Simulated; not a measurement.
System: CaSe, space group F-43m, 2 atoms in the cell.

```cif
data_structure
_symmetry_space_group_name_H-M 'P 1'
_symmetry_Int_Tables_number 1
_cell_length_a 4.6669
_cell_length_b 4.6669
_cell_length_c 4.6669
_cell_angle_alpha 60.000
_cell_angle_beta 60.000
_cell_angle_gamma 60.000
_cell_volume 71.87
loop_
_atom_site_label
_atom_site_type_symbol
_atom_site_fract_x
_atom_site_fract_y
_atom_site_fract_z
_atom_site_occupancy
Ca1 Ca 0.00000 0.00000 0.00000 1
Se1 Se 0.75000 0.75000 0.75000 1
```

Computed with an electronic-structure code: DFT PBE, scalar-relativistic, plane waves, PAW, spin-polarised, 4×4×4 k mesh, 420 eV cutoff, Gaussian smearing of 0.1 eV.

What will the density of states look like?

There is a gap; over the k points computed it is 3.15 eV. The upper group of valence states starts about 1.3 eV under the valence-band top, with a gap beneath it; it holds about 6 electrons a cell.

Some starting moments didn't survive the run. The k mesh is coarse for this system.

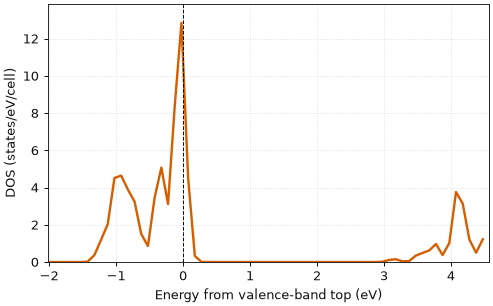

Density of states. Energies are counted from the top of the valence band.

Cost: the PBE single point behind this (2 atoms in its input) took 7.3 s of wall time on one thread (processor not recorded). Command: `dft run input.yaml --threads 1 --pin off --max-ram 1331MiB --backend cpu --events-out ev --progress --plain --runs-dir out`. The program was a development build.
